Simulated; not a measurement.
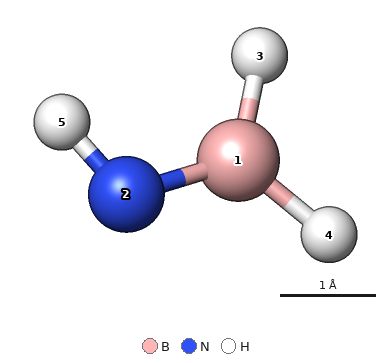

*The structure as given in the input (ball-and-stick view, seen at a tilt; atoms are numbered from 1 in the order of the input).*

Bond lengths as drawn: B–H 1.24 to 1.25 Å, B–N 1.37 Å and H–N 1.02 Å.

Run report: BNH₃ (charge −1), single-point calculation

BNH₃, charge −1, SMILES B[NH-], computed with RKS PBE-D4/def2-TZVPPD.

The geometry is a minimum found at another level. The geometry comes from this level: PBE0-D4/def2-TZVPD.

### What the program printed
```
Functional definition: PBE
  name "PBE"
  cite "Perdew, Burke & Ernzerhof, Phys. Rev. Lett. 77, 3865 (1996) doi:10.1103/PhysRevLett.77.3865"
  parent pbe
  parameter kappa = 0.804
  parameter beta = 0.06672455060314922
  exchange = pbe_x(kappa = kappa, mu = beta*pi^2/3)
  correlation = pbe_c(beta = beta)
521 factors; their error is unknown
mean field evaluation 1: about -2211.7132 eV, gradient 2.4e1 eV
mean field evaluation 2: about -2205.3324 eV, gradient 5.5e1 eV
mean field evaluation 4: about -2213.3048 eV, gradient 3.7e0 eV
mean field evaluation 8: about -2213.3325 eV, gradient 6.0e-2 eV
mean field -2213.33255942 eV, -81.3384713079 hartree, gradient 6.9e-6 eV, S^2 0.000000; 0 other end points of the search recorded, 0 dependent functions left out
reference -2213.33260744 eV, -81.3384730728 hartree; 8, 8 occupied and 117, 117 virtual orbitals, 521 factors
Total energy: -2213.38810862 eV, -81.3405127033 hartree
```

This output came from the following input.

### The input
```yaml
crystal:
  periodic: [false, false, false]
  atoms:
    - {symbol: B, position_ang: [-0.278357, -0.250408, -0.121661]}
    - {symbol: N, position_ang: [0.583781, 0.794372, -0.319124]}
    - {symbol: H, position_ang: [-0.403946, -0.887526, 0.941995]}
    - {symbol: H, position_ang: [-1.019001, -0.642497, -1.030742]}
    - {symbol: H, position_ang: [1.117524, 0.986058, 0.529542]}
basis:
  gaussian: {orbitals: "def2-TZVPPD.json"}
total_charge: -1
hamiltonian: {xc: pbe, dispersion: d4}
```

Run as:
```bash
dft run in.yaml --threads 2 --pin off --events-out ev --progress --plain --max-ram 4352MiB
```

### Summary

- outcome: converged
- total energy: −2213.3881 eV
- mean-field energy: −2213.3326 eV
- dispersion energy: −0.0555 eV
- SCF solution under orbital rotations: stable
- hardware: 2 threads of AMD EPYC, 11 GiB of memory available, shared host
- wall time: 0.6 s (CPU time 1.1 s)
- peak memory: 0.11 GiB
